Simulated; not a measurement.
# Charge states of V_F in Cs₂SiF₆

An F vacancy (V_F) in Cs₂SiF₆ (Fm3̄m), in a supercell of 72 atoms. The total energies were computed with PBEsol. Formation energies are given with chemical potentials of the pure elements. For F this is the F-rich limit, where the defect costs the most; other conditions shift all charge states alike. The solid line is the lowest formation energy, dotted lines continue each charge state, and the slope is the charge.

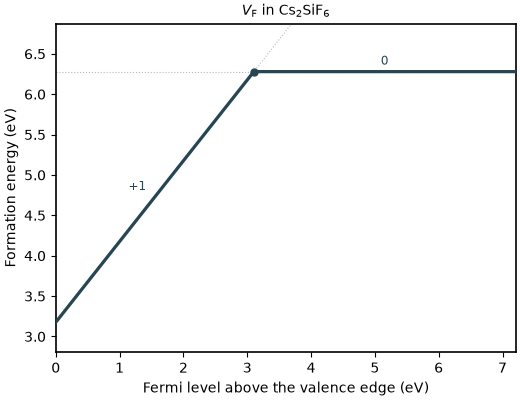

## Exercises

1. Which charge state is the lowest with the Fermi level 4.3 eV above the valence edge, and what does the defect cost there?
2. Where is the level ε(+1/0)?
3. Does it act as a donor or an acceptor when the Fermi level is in the middle of the gap?

## Answers

1. 0, at 6.28 eV.
2. 3.10 eV above the valence edge, which is 4.11 eV below the conduction edge.
3. Neither: it is neutral there.

Charge states from +1 to −1 were run. In charge state −1 carriers would sit in a band of the host, so it is left out. The corrections for finite cell size reach 0.86 eV. PBEsol gives a gap of 7.21 eV, probably less than the measured one, and it can misplace deep levels by an eV or more. Whether Cs₂SiF₆ takes this structure at room conditions isn't tested here.

Wall times in the study that this comes from, which may hold more runs than are used here, all on 4 threads of Arm Neoverse V2, shared host:

| run | level | formula | atoms | charge | k-mesh | cutoff | wall time |
| --- | --- | --- | --- | --- | --- | --- | --- |
| cell relaxation | PBEsol | Cs2SiF6 | 9 | 0 | 6×6×6 | 420 eV | 6 s |
| DFPT phonons | PBEsol | Cs2SiF6 | 9 | 0 | 5×5×5 | 420 eV | 93 s |
| SCF | PBEsol | Cs16Si8F47 | 71 | -1 | 1×1×1 | 420 eV | 15 s |
| SCF | PBEsol, spin-polarised | Cs16Si8F47 | 71 | 0 | 1×1×1 | 420 eV | 33 s |
| SCF | PBEsol | Cs16Si8F47 | 71 | +1 | 1×1×1 | 420 eV | 14 s |
| SCF | PBEsol | Cs2SiF6 | 9 | 0 | 2×2×2 | 420 eV | 0.65 s |
| SCF, from a saved state | PBEsol | Cs16Si8F47 | 71 | -1 | 1×1×1 | 420 eV | 8 s |
| SCF and fields at the nuclei, from a saved state | PBEsol, spin-polarised | Cs16Si8F47 | 71 | 0 | 1×1×1 | 420 eV | 15 s |
| SCF, from a saved state | PBEsol | Cs16Si8F47 | 71 | +1 | 1×1×1 | 420 eV | 8.4 s |
| SCF and bands | PBEsol | Cs2SiF6 | 9 | 0 | 2×2×2 | 420 eV | 2.7 s |
| place-levels (post-processing) | PBEsol | Cs16Si8F47 | 71 | 0 | – | – | 0.1 s |

Each time is that of one step. Some steps read the files of earlier runs, which need not all be listed here.
